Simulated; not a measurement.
# NiPt: which moments are parallel?

NiPt (space group R3̄m, No. 166). Collinear spins, PBEsol. Arrows show the moments; their direction in space is only a way to draw them. Other atoms are drawn small. Thin lines mark a cell that repeats in the calculation.

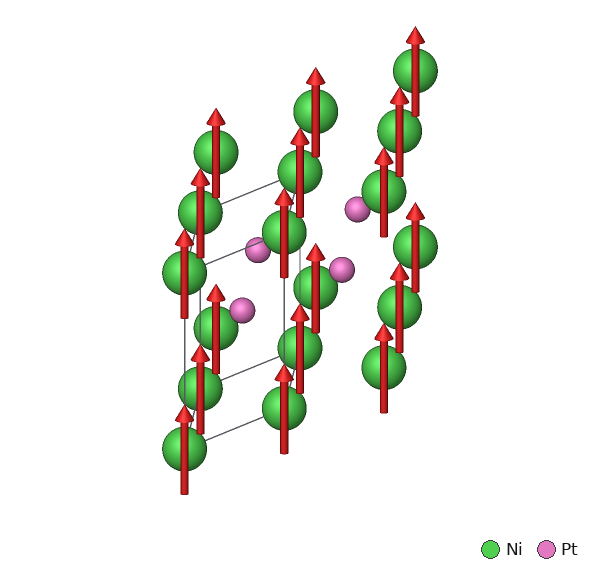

The Ni atoms carry 0.79 μB each, as the program attributes them to the atoms. Weaker moments, up to 0.23 μB on Pt, have no arrow. The cell that ran holds one such atom, so the moments of all Ni atoms are parallel by construction. One run doesn't tell whether another order has a lower energy.

Cost of the run (SCF, PBEsol, spin-polarised, NiPt, 2 atoms, k-mesh 18×18×18, cutoff 420 eV): 13 s of wall time on 4 threads of Intel Xeon Platinum 8488C (Sapphire Rapids), shared host.
